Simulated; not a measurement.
# Pt$_{12}$CO (slab): what the fields show

The calculation's input:

```
crystal:
  lattice:
    - [5.5555401168, 0.0, 0.0]
    - [-2.7777700584, 4.8112388729, 0.0]
    - [0.0, 0.0, 23.3730113118]
  atoms:
    - { symbol: Pt, position: [0.3333333333, 0.1666666667, 0.1711375546] }
    - { symbol: Pt, position: [0.3333333333, 0.6666666667, 0.1711375546] }
    - { symbol: Pt, position: [0.8333333333, 0.1666666667, 0.1711375546] }
    - { symbol: Pt, position: [0.8333333333, 0.6666666667, 0.1711375546] }
    - { symbol: Pt, position: [0.1666666667, 0.3333333333, 0.2700330516] }
    - { symbol: Pt, position: [0.1666666667, 0.8333333333, 0.2700330516] }
    - { symbol: Pt, position: [0.6666666667, 0.3333333333, 0.2700330516] }
    - { symbol: Pt, position: [0.6666666667, 0.8333333333, 0.2700330516] }
    - { symbol: Pt, position: [0.0, 0.0, 0.3689302673] }
    - { symbol: Pt, position: [0.0, 0.5, 0.3689302673] }
    - { symbol: Pt, position: [0.5, 0.0, 0.3689302673] }
    - { symbol: Pt, position: [0.5, 0.5, 0.3689302673] }
    - { symbol: O, position: [0.0, 0.0, 0.5229540665] }
    - { symbol: C, position: [0.0, 0.0, 0.5721561135] }
basis:
  ecutwfc: 420
kpoints:
  mp_grid: { grid: [6, 6, 1] }
hamiltonian:
  xc: pbe
  pseudopotentials: { kind: paw, paw: { folder: soft_1 } }
  dispersion: d3bj
scf:
  occupations: { method: gaussian, width: 0.1 }
output:
  forces: true
  eigenvalues: true
  write_density: true
  write_potential: true
  elf: true
  volumetric_format: npy
efield:
  axis: 3
  dipole_correction: true
  ramp_width: 0.04
```

Command:

```sh
dft run input.yaml --threads 4 --pin off --max-ram 12288MiB --backend cpu --events-out ev --progress --plain --runs-dir out
```

A point of a scan over the structure, not its minimum; not relaxed (largest force 1.6 eV/Å); PAW files of the earlier set (soft_1).

Computed with an electronic-structure code, DFT PBE+D3(BJ), scalar-relativistic, plane waves, PAW.

The density is the valence pseudo-density of a PAW calculation; it isn't the true density close to the nuclei.

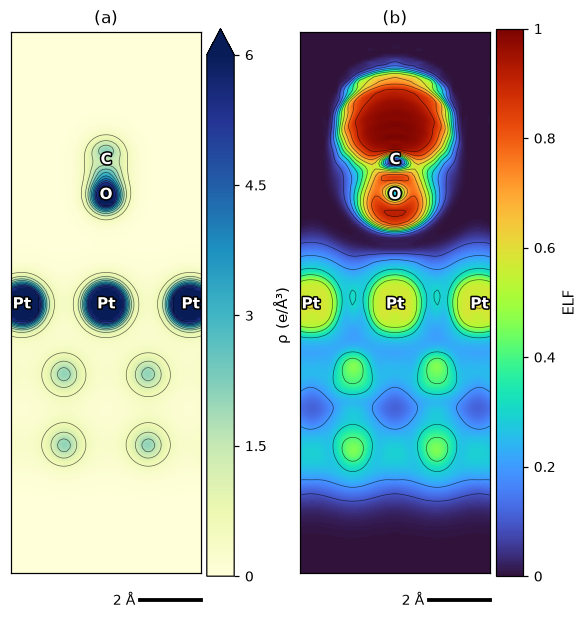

Figure 1. (a) valence charge density (pseudo); (b) electron localisation function on the (010) plane of the calculation cell, a cut from vacuum to vacuum.

Q: Read the bonding off the picture.

A:
- The plane passes through Pt, O and C nuclei.
- Atoms just off the plane (Pt, 0.8 Å away) can leave unmarked features too.
- C–O (1.15 Å): ρ at the midpoint is about 4 e/Å³; the ELF peaks at about 0.85 between the atoms.
- Pt–Pt (2.78 Å): the density is about 0.37 e/Å³ at the midpoint; the ELF is about 0.30 at the midpoint (no shared electron pair shows on this line).
- The density dies away to nearly zero in the vacuum.
- The ELF also peaks beside O, away from the bonds: lone-pair regions.
- The features right at Pt lie inside the PAW spheres, where the map follows smoothed inner orbitals and isn't to be read closely.

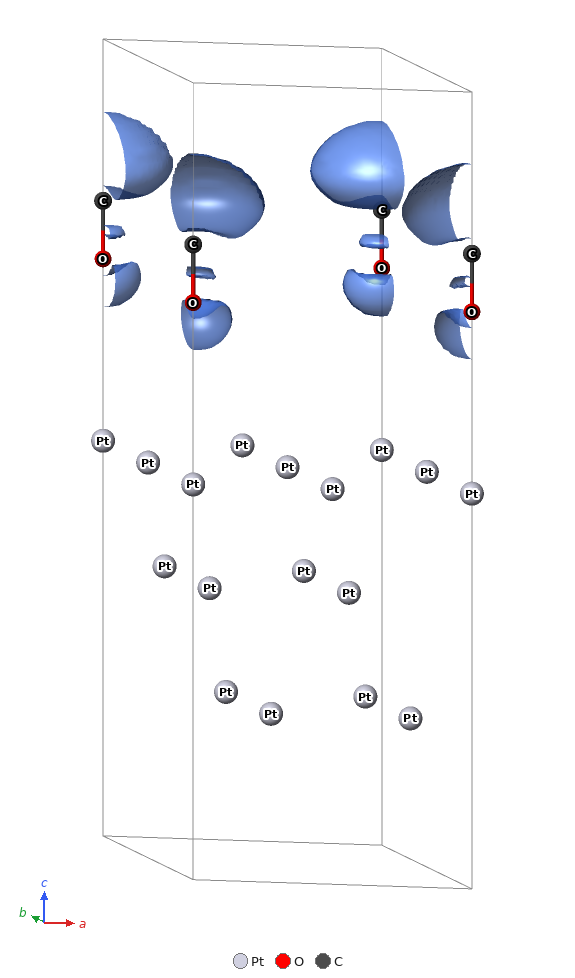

Figure 2. Isosurface of the electron localisation function at 0.8 (blue), seen slightly off an axis. Core shells and regions of very low density are left out. Sticks mark near contacts.

Q: Identify the bonds, lone pairs and shells in this picture.

A: At this value the surface marks out one region between bonded C–O atoms, one lobe on C, pointing away from the bonds (lone pairs) and one lobe on O, pointing away from the bonds (lone pairs, which may merge into one lobe), counted in one cell of 14 atoms. Counts are for one cell; the picture repeats the cell along the surface.

Q: Does the calculation make it a metal, or give it a gap?

A: It is metallic or semimetallic at this level of theory: no gap opens.

The PBE+D3(BJ) single point behind this (14 atoms in its input) took 28 s of wall time on 4 threads of Arm Neoverse V1, with a peak memory of 1.9 GiB. The host was shared with other jobs. The program was a development build.
